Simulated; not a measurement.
# C₂H₃FGe: one molecule under many settings

Aim: run C₂H₃FGe under a spread of inputs, and see what each costs and gives.

Computed with an electronic-structure code, Gaussian basis. Level: the settings change from run to run.

## 1. The geometry

An earlier PBE0-D4 in a triple-zeta def2 set relaxation fixed the geometry.

SMILES `F[C]1=[CH][GeH2]1`, 7 atoms, charge 0, spin multiplicity 1.

Atoms are counted from 1 here; the program's logs count them from 0.

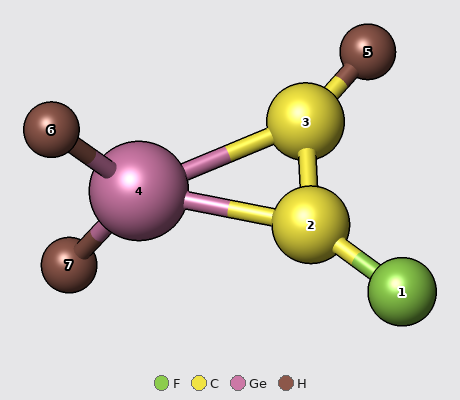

The geometry (fluorine green, carbon yellow, germanium pink, hydrogen brown); atoms are numbered from 1 in the order of the file.

Coordinates:

```xyz
7

F    -0.6154   -2.1574    0.5589
C    -0.1915   -0.9463    0.2436
C     0.9835   -0.3627    0.1399
Ge   -0.4642    0.8559   -0.2704
H     2.0344   -0.5910    0.2555
H    -0.9042    1.9105    0.7513
H    -0.7813    1.2230   -1.7245
```

## 2. B2PLYP/cc-pVTZ-DK

Options: unrestricted orbitals.

File in.yaml:

```yaml
crystal:
  periodic: [false, false, false]
  atoms:
    - {symbol: F, position_ang: [-0.615421, -2.157431, 0.558927]}
    - {symbol: C, position_ang: [-0.191465, -0.946253, 0.243620]}
    - {symbol: C, position_ang: [0.983496, -0.362683, 0.139894]}
    - {symbol: Ge, position_ang: [-0.464185, 0.855934, -0.270406]}
    - {symbol: H, position_ang: [2.034383, -0.590955, 0.255466]}
    - {symbol: H, position_ang: [-0.904218, 1.910526, 0.751318]}
    - {symbol: H, position_ang: [-0.781291, 1.222963, -1.724519]}
basis:
  gaussian: {orbitals: cc-pVTZ-DK}
magnetization: {spin_polarized: true, initial_magnetization: 0}
hamiltonian: {xc: {name: B2PLYP}}
output: {forces: true}
```

Launch:

```console
dft run in.yaml --threads 2 --pin off --events-out ev --progress --plain --max-ram 4352MiB
```

The program printed (excerpt; [...] marks lines left out):

```text
Functional definition: B2PLYP
  name "B2PLYP"
  cite "Grimme, J. Chem. Phys. 124, 034108 (2006) doi:10.1063/1.2148954"
  cite "Becke, Phys. Rev. A 38, 3098 (1988) doi:10.1103/PhysRevA.38.3098"
  cite "Lee, Yang & Parr, Phys. Rev. B 37, 785 (1988) doi:10.1103/PhysRevB.37.785"
[...]
1055 factors; integrals over basis functions are off by at most 1.2e-3 eV
[...]
mean field -61932.31457039 eV, -2275.9705812312 hartree, gradient 4.8e-6 eV, S^2 0.000000; 0 other end points of the search recorded, 0 dependent functions left out
12 core orbitals not correlated: weight in the atoms' cores, before any rotation towards them, 1.000 or more for the frozen orbitals, at most 0.000 for the correlated occupied ones
reference -61932.31471263 eV, -2275.9705864585 hartree; 16, 16 occupied and 147, 147 virtual orbitals, 1055 factors
second order -25.47876863 eV of doubles, -0.00000000 eV of singles
[...]
Total energy: -61939.19398016 eV, -2276.2233948773 hartree
Relativity: scalar
Atom 0 at    -0.615421    -2.157431     0.558927 Å, force    -0.132660    -0.373678     0.097187 eV/Å
Atom 1 at    -0.191465    -0.946253     0.243620 Å, force    -0.066060     0.217079    -0.063565 eV/Å
Atom 2 at     0.983496    -0.362683     0.139894 Å, force     0.384805     0.043874     0.006921 eV/Å
Atom 3 at    -0.464185     0.855934    -0.270406 Å, force    -0.182098     0.319736    -0.097835 eV/Å
Atom 4 at     2.034383    -0.590955     0.255466 Å, force    -0.126537     0.021714    -0.012313 eV/Å
Atom 5 at    -0.904218     1.910526     0.751318 Å, force     0.071520    -0.171663    -0.171528 eV/Å
Atom 6 at    -0.781291     1.222963    -1.724519 Å, force     0.051031    -0.057063     0.241132 eV/Å
Dipole moment:     0.084957     0.289976    -0.076311 e Å
```

Wall time 15 s (2 threads of Intel Xeon Platinum 8488C, shared host); peak memory 0.92 GiB.

Largest force 0.408 eV/Å, dipole 1.50 D, ⟨S²⟩ 0.000.

## 3. LC-wPBE/6-31G

This run has the search for lower states set to full.

in.yaml: that of step 2 with these lines changed.

```diff
@@ -11,5 +11,5 @@
 basis:
-  gaussian: {orbitals: cc-pVTZ-DK}
-magnetization: {spin_polarized: true, initial_magnetization: 0}
-hamiltonian: {xc: {name: B2PLYP}}
+  gaussian: {orbitals: 6-31G}
+hamiltonian: {xc: {name: LC-wPBE}}
+scf: {lower_state_search: full}
 output: {forces: true}
```

Same command.

The program printed (excerpt; [...] marks lines left out):

```text
Functional definition: LC-wPBE
  name "LC-wPBE"
  cite "Vydrov & Scuseria, J. Chem. Phys. 125, 234109 (2006) doi:10.1063/1.2409292"
  cite "Heyd & Scuseria, J. Chem. Phys. 120, 7274 (2004) doi:10.1063/1.1668634"
  cite "Ernzerhof & Perdew, J. Chem. Phys. 109, 3313 (1998) doi:10.1063/1.476928"
  cite "Perdew, Burke & Ernzerhof, Phys. Rev. Lett. 77, 3865 (1996) doi:10.1103/PhysRevLett.77.3865"
  parent pbe
[...]
675 factors; integrals over basis functions are off by at most 4.0e-4 eV
251 factors; integrals over basis functions are off by at most 1.7e-5 eV
[...]
mean field -61333.21167764 eV, -2253.9539560092 hartree, gradient 4.8e-5 eV, S^2 0.000000; 0 other end points of the search recorded, 0 dependent functions left out
[...]
reference -61333.21167764 eV, -2253.9539560094 hartree; 28, 28 occupied and 34, 34 virtual orbitals, 675 factors
Total energy: -61333.21167764 eV, -2253.9539560094 hartree
Atom 0 at    -0.615421    -2.157431     0.558927 Å, force    -0.642715    -1.654290     0.427501 eV/Å
Atom 1 at    -0.191465    -0.946253     0.243620 Å, force     0.258920     1.343602    -0.360276 eV/Å
Atom 2 at     0.983496    -0.362683     0.139894 Å, force     0.542855     0.228614    -0.036535 eV/Å
Atom 3 at    -0.464185     0.855934    -0.270406 Å, force    -0.022635     0.247268    -0.069792 eV/Å
Atom 4 at     2.034383    -0.590955     0.255466 Å, force    -0.203737     0.049041    -0.023735 eV/Å
Atom 5 at    -0.904218     1.910526     0.751318 Å, force     0.042512    -0.156653    -0.146952 eV/Å
Atom 6 at    -0.781291     1.222963    -1.724519 Å, force     0.024800    -0.057582     0.209789 eV/Å
Dipole moment:     0.082385     0.364540    -0.097146 e Å
```

Wall time 1.3 s (2 threads of Intel Xeon Platinum 8488C, shared host).

Largest force 1.826 eV/Å, dipole 1.85 D.

## 4. PBEsol/x2c-TZVPPall

Options: high accuracy.

in.yaml: that of step 3 with these lines changed.

```diff
@@ -11,5 +11,5 @@
 basis:
-  gaussian: {orbitals: 6-31G}
-hamiltonian: {xc: {name: LC-wPBE}}
-scf: {lower_state_search: full}
+  gaussian: {orbitals: x2c-TZVPPall}
+hamiltonian: {xc: {name: PBEsol}}
+accuracy: high
 output: {forces: true}
```

Launched as before.

The program printed (excerpt; [...] marks lines left out):

```text
Functional definition: PBEsol
  name "PBEsol"
  cite "Perdew et al., Phys. Rev. Lett. 100, 136406 (2008) doi:10.1103/PhysRevLett.100.136406"
  cite "Perdew, Burke & Ernzerhof, Phys. Rev. Lett. 77, 3865 (1996) doi:10.1103/PhysRevLett.77.3865"
  parent pbesol
[...]
3060 factors; integrals over basis functions are off by at most 7.1e-9 eV
[...]
mean field -61880.88808569 eV, -2274.0806927767 hartree, gradient 2.2e-8 eV, S^2 0.000000; 0 other end points of the search recorded, 0 dependent functions left out
[...]
reference -61880.88808904 eV, -2274.0806928999 hartree; 28, 28 occupied and 155, 155 virtual orbitals, 3060 factors
Total energy: -61880.88808904 eV, -2274.0806928999 hartree
Relativity: scalar
Atom 0 at    -0.615421    -2.157431     0.558927 Å, force    -0.151705    -0.299146     0.075544 eV/Å
Atom 1 at    -0.191465    -0.946253     0.243620 Å, force    -0.230980    -0.023998    -0.004804 eV/Å
Atom 2 at     0.983496    -0.362683     0.139894 Å, force     0.154779     0.168368    -0.039073 eV/Å
Atom 3 at    -0.464185     0.855934    -0.270406 Å, force    -0.145470     0.184091    -0.058347 eV/Å
Atom 4 at     2.034383    -0.590955     0.255466 Å, force     0.345669    -0.031001     0.025772 eV/Å
Atom 5 at    -0.904218     1.910526     0.751318 Å, force     0.011646     0.013188     0.044906 eV/Å
Atom 6 at    -0.781291     1.222963    -1.724519 Å, force     0.016060    -0.011502    -0.043999 eV/Å
Dipole moment:     0.088785     0.242849    -0.063033 e Å
```

Run time: 10 s. Hardware: 2 threads of Intel Xeon Platinum 8488C, shared host; peak memory 0.73 GiB.

Largest force 0.348 eV/Å, dipole 1.28 D.

## 5. B3LYP/aug-cc-pVDZ

Set apart from the defaults: a grid of angular degree 23, high accuracy.

in.yaml: that of step 4 with these lines changed.

```diff
@@ -11,5 +11,4 @@
 basis:
-  gaussian: {orbitals: x2c-TZVPPall}
-hamiltonian: {xc: {name: PBEsol}}
+  gaussian: {orbitals: aug-cc-pVDZ, final_grid: {core_spheres: 8, valence_spheres: 7, degree: 23}}
+hamiltonian: {xc: {name: B3LYP}}
 accuracy: high
-output: {forces: true}
```

The command is unchanged.

The program printed (excerpt; [...] marks lines left out):

```text
Functional definition: B3LYP
  name "B3LYP"
  cite "Stephens, Devlin, Chabalowski & Frisch, J. Phys. Chem. 98, 11623 (1994) doi:10.1021/j100096a001"
  cite "Becke, Phys. Rev. A 38, 3098 (1988) doi:10.1103/PhysRevA.38.3098"
  cite "Lee, Yang & Parr, Phys. Rev. B 37, 785 (1988) doi:10.1103/PhysRevB.37.785"
  cite "Vosko, Wilk & Nusair, Can. J. Phys. 58, 1200 (1980) doi:10.1139/p80-159"
[...]
2586 factors; integrals over basis functions are off by at most 4.4e-9 eV
[...]
mean field -61355.95191367 eV, -2254.7896442695 hartree, gradient 4.3e-8 eV, S^2 0.000000; 0 other end points of the search recorded, 0 dependent functions left out
reference -61355.95196686 eV, -2254.7896462242 hartree; 28, 28 occupied and 104, 104 virtual orbitals, 2586 factors
Total energy: -61355.95196686 eV, -2254.7896462242 hartree
```

Wall time 4.3 s (2 threads of Intel Xeon Platinum 8488C, shared host); peak memory 0.57 GiB.

## 6. CCSD/def2-TZVP

Set apart from the defaults: coordinates scaled by 0.96.

File in.yaml:

```yaml
crystal:
  periodic: [false, false, false]
  atoms:
    - {symbol: F, position_ang: [-0.590804, -2.071134, 0.536570]}
    - {symbol: C, position_ang: [-0.183807, -0.908402, 0.233875]}
    - {symbol: C, position_ang: [0.944156, -0.348175, 0.134298]}
    - {symbol: Ge, position_ang: [-0.445617, 0.821696, -0.259589]}
    - {symbol: H, position_ang: [1.953007, -0.567316, 0.245247]}
    - {symbol: H, position_ang: [-0.868049, 1.834105, 0.721265]}
    - {symbol: H, position_ang: [-0.750039, 1.174044, -1.655538]}
basis:
  gaussian: {orbitals: def2-TZVP}
hamiltonian: {xc: {name: HF}}
correlation: {method: ccsd}
```

Same command.

The program printed (excerpt; [...] marks lines left out):

```text
Functional definition: HF
  name "HF"
  cite "Fock, Z. Phys. 61, 126 (1930) doi:10.1007/BF01340294"
  parent pbe
[...]
1081 factors; integrals over basis functions are off by at most 8.2e-4 eV
[...]
mean field -61286.53485496 eV, -2252.2386144143 hartree, gradient 2.0e-6 eV, S^2 0.000000; 0 other end points of the search recorded, 0 dependent functions left out
12 core orbitals not correlated: weight in the atoms' cores, before any rotation towards them, 1.000 or more for the frozen orbitals, at most 0.000 for the correlated occupied ones
reference -61286.53485496 eV, -2252.2386144143 hartree; 16, 16 occupied and 131, 131 virtual orbitals, 1081 factors
second order -21.74662530 eV of doubles, -0.00000000 eV of singles
cycle   1  -21.45853611 eV  change    2.9e-1 eV  update   1.1e-1
[...]
cycle   9  -22.16167582 eV  change   -2.1e-5 eV  update   3.5e-5
Total energy: -61308.69653078 eV, -2253.0530409791 hartree
```

Run time: 8 s. Hardware: 2 threads of Intel Xeon Platinum 8488C, shared host; peak memory 0.92 GiB.

T1 0.013.

## 7. wB97X-V/def2-TZVPP

Options: a grid of angular degree 11.

File in.yaml:

```yaml
crystal:
  periodic: [false, false, false]
  atoms:
    - {symbol: F, position_ang: [-0.615421, -2.157431, 0.558927]}
    - {symbol: C, position_ang: [-0.191465, -0.946253, 0.243620]}
    - {symbol: C, position_ang: [0.983496, -0.362683, 0.139894]}
    - {symbol: Ge, position_ang: [-0.464185, 0.855934, -0.270406]}
    - {symbol: H, position_ang: [2.034383, -0.590955, 0.255466]}
    - {symbol: H, position_ang: [-0.904218, 1.910526, 0.751318]}
    - {symbol: H, position_ang: [-0.781291, 1.222963, -1.724519]}
basis:
  gaussian: {orbitals: def2-TZVPP, final_grid: {core_spheres: 5, valence_spheres: 4, degree: 11}}
hamiltonian: {xc: {name: wB97X-V}}
output: {forces: true}
```

The command is unchanged.

The program printed (excerpt; [...] marks lines left out):

```text
Functional definition: wB97X-V
  name "wB97X-V"
  cite "Mardirossian & Head-Gordon, Phys. Chem. Chem. Phys. 16, 9904 (2014) doi:10.1039/C3CP54374A"
  cite "Becke, J. Chem. Phys. 107, 8554 (1997) doi:10.1063/1.475007"
  cite "Vydrov & Van Voorhis, J. Chem. Phys. 133, 244103 (2010) doi:10.1063/1.3521275"
[...]
      + integral(e_c_pw_opposite_spin*poly(b97_u_opposite, cos0, cos1)) + vv10(b, c)
1082 factors; their error is unknown
228 factors; integrals over basis functions are off by at most 5.7e-6 eV
[...]
mean field -61350.34459235 eV, -2254.5835790117 hartree, gradient 8.4e-5 eV, S^2 0.000000; 0 other end points of the search recorded, 0 dependent functions left out
[...]
reference -61350.34459103 eV, -2254.5835789630 hartree; 28, 28 occupied and 155, 155 virtual orbitals, 1082 factors
Total energy: -61350.34459103 eV, -2254.5835789630 hartree
Atom 0 at    -0.615421    -2.157431     0.558927 Å, force    -0.089893    -0.365747     0.097108 eV/Å
Atom 1 at    -0.191465    -0.946253     0.243620 Å, force    -0.076806     0.375229    -0.108018 eV/Å
Atom 2 at     0.983496    -0.362683     0.139894 Å, force     0.026768     0.170301    -0.045965 eV/Å
Atom 3 at    -0.464185     0.855934    -0.270406 Å, force     0.134736    -0.084963     0.030285 eV/Å
Atom 4 at     2.034383    -0.590955     0.255466 Å, force    -0.017322    -0.007764     0.001296 eV/Å
Atom 5 at    -0.904218     1.910526     0.751318 Å, force     0.015279    -0.066016    -0.068327 eV/Å
Atom 6 at    -0.781291     1.222963    -1.724519 Å, force     0.007238    -0.021041     0.093622 eV/Å
Dipole moment:     0.080554     0.315029    -0.083487 e Å
```

Wall time 3.8 s (2 threads of Intel Xeon Platinum 8488C, shared host); peak memory 0.46 GiB.

Largest force 0.398 eV/Å, dipole 1.61 D.

## 8. B97/STO-3G

Set apart from the defaults: density fitting with def2-universal-jkfit.

in.yaml: that of step 7 with these lines changed.

```diff
@@ -11,4 +11,4 @@
 basis:
-  gaussian: {orbitals: def2-TZVPP, final_grid: {core_spheres: 5, valence_spheres: 4, degree: 11}}
-hamiltonian: {xc: {name: wB97X-V}}
+  gaussian: {orbitals: STO-3G, fitting: {mean_field: def2-universal-jkfit}}
+hamiltonian: {xc: {name: B97}}
 output: {forces: true}
```

Launched as before.

The program printed (excerpt; [...] marks lines left out):

```text
Functional definition: B97
  name "B97"
  cite "Becke, J. Chem. Phys. 107, 8554 (1997) doi:10.1063/1.475007"
[...]
      + integral(e_c_pw_opposite_spin*poly(b97_u_opposite, cos0, cos1, cos2))
547 factors; integrals over basis functions are off by at most 1.6e-2 eV
[...]
mean field -60635.26215628 eV, -2228.3047841865 hartree, gradient 4.3e-5 eV, S^2 0.000000; 0 other end points of the search recorded, 0 dependent functions left out
[...]
reference -60635.26216818 eV, -2228.3047846239 hartree; 28, 28 occupied and 8, 8 virtual orbitals, 547 factors
Total energy: -60635.26216818 eV, -2228.3047846239 hartree
Atom 0 at    -0.615421    -2.157431     0.558927 Å, force    -1.015545    -1.734698     0.431320 eV/Å
Atom 1 at    -0.191465    -0.946253     0.243620 Å, force    -0.797648     2.418262    -0.711179 eV/Å
Atom 2 at     0.983496    -0.362683     0.139894 Å, force    -0.623821     2.640303    -0.764211 eV/Å
Atom 3 at    -0.464185     0.855934    -0.270406 Å, force     0.909934    -1.392289     0.431831 eV/Å
Atom 4 at     2.034383    -0.590955     0.255466 Å, force     0.485948    -0.062758     0.041556 eV/Å
Atom 5 at    -0.904218     1.910526     0.751318 Å, force     0.601085    -1.384777    -1.336375 eV/Å
Atom 6 at    -0.781291     1.222963    -1.724519 Å, force     0.440046    -0.484044     1.907058 eV/Å
Dipole moment:    -0.046838     0.119612    -0.035543 e Å
```

Run time: 1.1 s. Hardware: 2 threads of Intel Xeon Platinum 8488C, shared host.

Largest force 2.819 eV/Å, dipole 0.64 D.

## 9. SVWN5/x2c-TZVPPall

This run has the search for lower states set to light.

in.yaml: that of step 8 with these lines changed.

```diff
@@ -11,4 +11,5 @@
 basis:
-  gaussian: {orbitals: STO-3G, fitting: {mean_field: def2-universal-jkfit}}
-hamiltonian: {xc: {name: B97}}
+  gaussian: {orbitals: x2c-TZVPPall}
+hamiltonian: {xc: {name: SVWN5}}
+scf: {lower_state_search: light}
 output: {forces: true}
```

Same command.

The program printed (excerpt; [...] marks lines left out):

```text
Functional definition: SVWN5
  name "SVWN5"
  cite "Dirac, Proc. Camb. Phil. Soc. 26, 376 (1930) doi:10.1017/S0305004100016108"
  cite "Slater, Phys. Rev. 81, 385 (1951) doi:10.1103/PhysRev.81.385"
  cite "Vosko, Wilk & Nusair, Can. J. Phys. 58, 1200 (1980) doi:10.1139/p80-159"
[...]
1073 factors; their error is unknown
[...]
mean field -61827.74209240 eV, -2272.1276135470 hartree, gradient 1.7e-5 eV, S^2 0.000000; 0 other end points of the search recorded, 0 dependent functions left out
[...]
reference -61827.74212494 eV, -2272.1276147428 hartree; 28, 28 occupied and 155, 155 virtual orbitals, 1073 factors
Total energy: -61827.74212494 eV, -2272.1276147428 hartree
Relativity: scalar
Atom 0 at    -0.615421    -2.157431     0.558927 Å, force     0.022184     0.167500    -0.045415 eV/Å
Atom 1 at    -0.191465    -0.946253     0.243620 Å, force     0.003444    -0.043754     0.012322 eV/Å
Atom 2 at     0.983496    -0.362683     0.139894 Å, force    -0.384677     0.030219    -0.027492 eV/Å
Atom 3 at    -0.464185     0.855934    -0.270406 Å, force    -0.052458    -0.016050     0.001853 eV/Å
Atom 4 at     2.034383    -0.590955     0.255466 Å, force     0.320091    -0.021248     0.021793 eV/Å
Atom 5 at    -0.904218     1.910526     0.751318 Å, force     0.046814    -0.064521    -0.003812 eV/Å
Atom 6 at    -0.781291     1.222963    -1.724519 Å, force     0.044601    -0.052146     0.040751 eV/Å
Dipole moment:     0.092707     0.258654    -0.067228 e Å
```

Run time: 1.5 s. Hardware: 2 threads of Intel Xeon Platinum 8488C, shared host.

Largest force 0.387 eV/Å, dipole 1.36 D.

## 10. SVWN5/def2-mTZVP

This run has a grid of angular degree 23.

in.yaml: that of step 9 with these lines changed.

```diff
@@ -11,5 +11,3 @@
 basis:
-  gaussian: {orbitals: x2c-TZVPPall}
+  gaussian: {orbitals: def2-mTZVP, final_grid: {core_spheres: 8, valence_spheres: 7, degree: 23}}
 hamiltonian: {xc: {name: SVWN5}}
-scf: {lower_state_search: light}
-output: {forces: true}
```

The command is unchanged.

The program printed:

```text
Functional definition: SVWN5
  name "SVWN5"
  cite "Dirac, Proc. Camb. Phil. Soc. 26, 376 (1930) doi:10.1017/S0305004100016108"
  cite "Slater, Phys. Rev. 81, 385 (1951) doi:10.1103/PhysRev.81.385"
  cite "Vosko, Wilk & Nusair, Can. J. Phys. 58, 1200 (1980) doi:10.1139/p80-159"
  exchange = slater_x
  correlation = vwn5_c
986 factors; their error is unknown
mean field evaluation 1: about -61223.7480 eV, gradient 7.2e1 eV
mean field evaluation 2: about -61180.5322 eV, gradient 1.4e2 eV
mean field evaluation 4: about -61233.4011 eV, gradient 2.1e1 eV
mean field evaluation 8: about -61234.5451 eV, gradient 1.3e-1 eV
mean field evaluation 16: about -61234.5226 eV, gradient 3.6e-4 eV
mean field -61234.52255120 eV, -2250.3271975064 hartree, gradient 6.1e-5 eV, S^2 0.000000; 0 other end points of the search recorded, 0 dependent functions left out
reference -61234.52257890 eV, -2250.3271985245 hartree; 28, 28 occupied and 74, 74 virtual orbitals, 986 factors
Total energy: -61234.52257890 eV, -2250.3271985245 hartree
```

Wall time 0.4 s (2 threads of Intel Xeon Platinum 8488C, shared host).

## 11. The runs in one table

```tsv
level	charge	multiplicity	geometry	functions	energy (eV)	time
B2PLYP/cc-pVTZ-DK	0	1	relaxed	175	-61939.194	15 s
LC-wPBE/6-31G	0	1	relaxed	62	-61333.212	1.3 s
PBEsol/x2c-TZVPPall	0	1	relaxed	183	-61880.888	10 s
B3LYP/aug-cc-pVDZ	0	1	relaxed	132	-61355.952	4.3 s
CCSD/def2-TZVP	0	1	scaled	159	-61308.697	8 s
wB97X-V/def2-TZVPP	0	1	relaxed	183	-61350.345	3.8 s
B97/STO-3G	0	1	relaxed	36	-60635.262	1.1 s
SVWN5/x2c-TZVPPall	0	1	relaxed	183	-61827.742	1.5 s
SVWN5/def2-mTZVP	0	1	relaxed	102	-61234.523	0.4 s
```

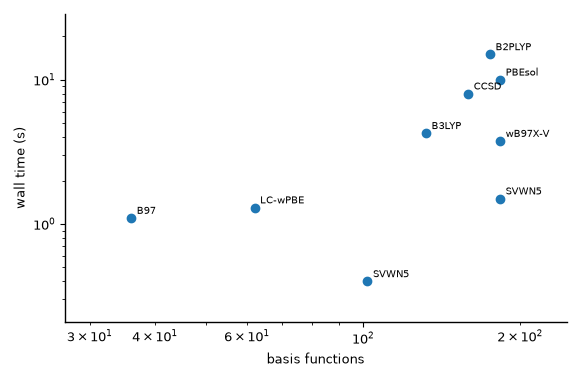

Wall time against the number of basis functions (shared host).

## 12. Results

| quantity | value |
| --- | --- |
| runs | 9 |
| quickest | SVWN5/def2-mTZVP, 0.4 s |
| slowest | B2PLYP/cc-pVTZ-DK, 15 s |
| spread of total energies, same state and geometry | 1303.9 eV |
| dipole, same state and geometry | 0.64 to 1.85 D |

What this shows: B2PLYP/cc-pVTZ-DK took 38 times as long as SVWN5/def2-mTZVP. The jobs differ in tasks and options as well as level. The totals spread over 1304 eV; they can't be compared across methods or bases. Some of these runs are scalar-relativistic and others not, which shifts the totals of all-electron atoms past neon by eV; core potentials, where a basis has them, take the core out of the total altogether. At the PBE0-D4/def2-TZVP geometry and in the same state, runs without warnings or point charges leave forces up to 2.82 eV/Å (B97/STO-3G). At that geometry and state the dipole changes by 190 % between the lowest and highest value.
